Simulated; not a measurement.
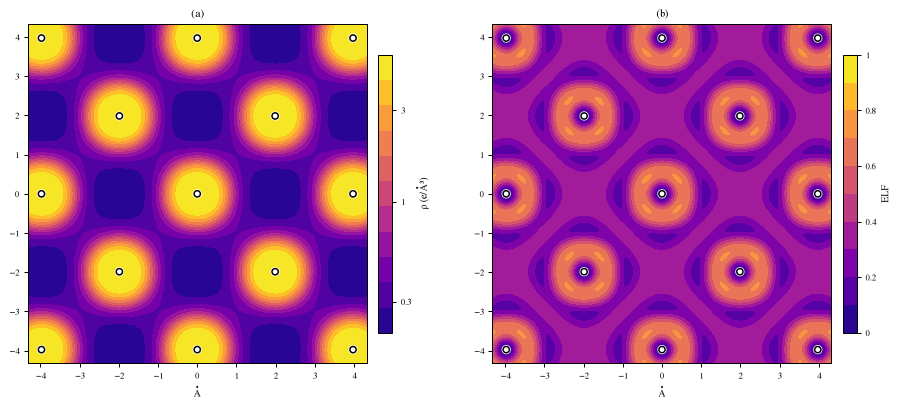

Figure 1: W. (a) valence pseudo-density; (b) ELF on the (100) plane of the conventional cell. Circles mark the nuclei in the plane (W).

Space group Fm-3m; PAW files of the earlier set (soft_1).

All numbers below come from DFT LDA, scalar-relativistic, plane waves, PAW.

Input file:

```
crystal:
  lattice:
    - [0.0, -1.9864787844, -1.9864787844]
    - [0.0, 1.9864787844, -1.9864787844]
    - [3.9729575688, 0.0, 0.0]
  atoms:
    - { symbol: W, position: [0.5, 0.5, 0.5] }
    - { symbol: W, position: [0.0, 0.0, 0.0] }
basis:
  ecutwfc: 420
kpoints:
  mp_grid: { grid: [16, 16, 12] }
hamiltonian:
  xc: lda
  pseudopotentials: { kind: paw, paw: { folder: soft_1 } }
scf:
  occupations: { method: gaussian, width: 0.15 }
output:
  forces: true
  stress: true
  eigenvalues: true
  write_density: true
  write_potential: true
  elf: true
  volumetric_format: npy
```

Launched as:

```sh
dft run input.yaml --threads 2 --pin off --max-ram 4096MiB --backend cpu --events-out ev --progress --plain --runs-dir out
```

Below, planes, directions and counts refer to the conventional cell (a = 3.97 Å, b = 3.97 Å, c = 3.97 Å, α = 90.00°, β = 90.00°, γ = 90.00°).

> What do the fields say about this system?

The plane passes through W nuclei.
W–W (2.81 Å): the density is about 0.37 e/Å³ at the midpoint; the ELF is about 0.35 at the midpoint.
Between the atoms the lowest density in this plane is 0.21 e/Å³.
The features right at W lie inside the PAW spheres, where the map follows smoothed inner orbitals and isn't to be read closely.

The LDA single point behind this (2 atoms in its input) took 6.2 s of wall time on 2 threads of Arm Neoverse V1, with a peak memory of 0.4 GiB. The host was shared with other jobs. The program was a development build.
